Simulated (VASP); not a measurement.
# Band structure of PbBiIO₂

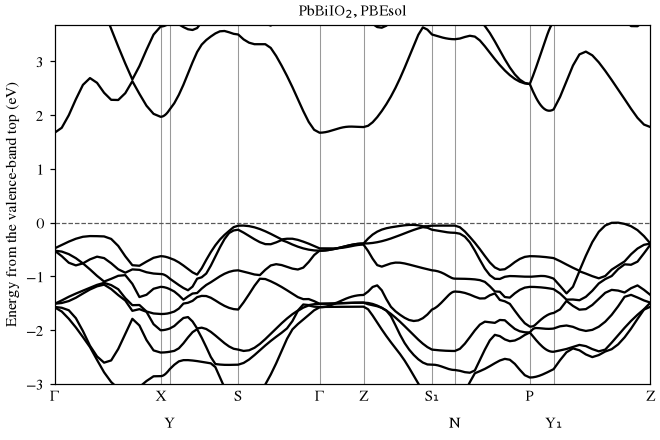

PbBiIO₂, tetragonal, space group I4mm (No. 107), with a = 4.073 Å and c = 13.883 Å. These bands were computed with PBEsol in VASP (5 × 5 × 5 k-points). Zero is the top of the valence band.

Along this path the valence-band top lies between Z and Y₁ (about 33 % of the way from Z) and the conduction-band bottom at Γ. The gap between them is 1.67 eV and indirect; the smallest vertical gap is 2.08 eV, between Z and Y₁ (about 7 % of the way from Z). PBEsol as a rule gives too small a gap, so the measured one is probably larger. No spin–orbit coupling is included, which for Bi and Pb changes the bands noticeably. Whether PbBiIO₂ takes this structure at room conditions isn't tested here.

| point | highest filled (eV) | lowest empty (eV) | difference (eV) |
| --- | --- | --- | --- |
| Γ | −0.48 | 1.67 | 2.15 |
| X | −0.62 | 1.97 | 2.59 |
| Y | −0.66 | 2.11 | 2.77 |
| S | −0.06 | 3.50 | 3.56 |
| Z | −0.39 | 1.78 | 2.17 |
| S₁ | −0.06 | 3.50 | 3.56 |
| N | −0.06 | 3.41 | 3.47 |
| P | −0.62 | 2.58 | 3.20 |
| Y₁ | −0.66 | 2.11 | 2.77 |

Cost of the run (VASP, SCF and bands, PBEsol, BiPbIO2, 5 atoms, k-mesh 5×5×5, cutoff 520 eV): 5.9 min of wall time on 8 MPI ranks of AMD EPYC 7R43 (Zen 3), shared host.
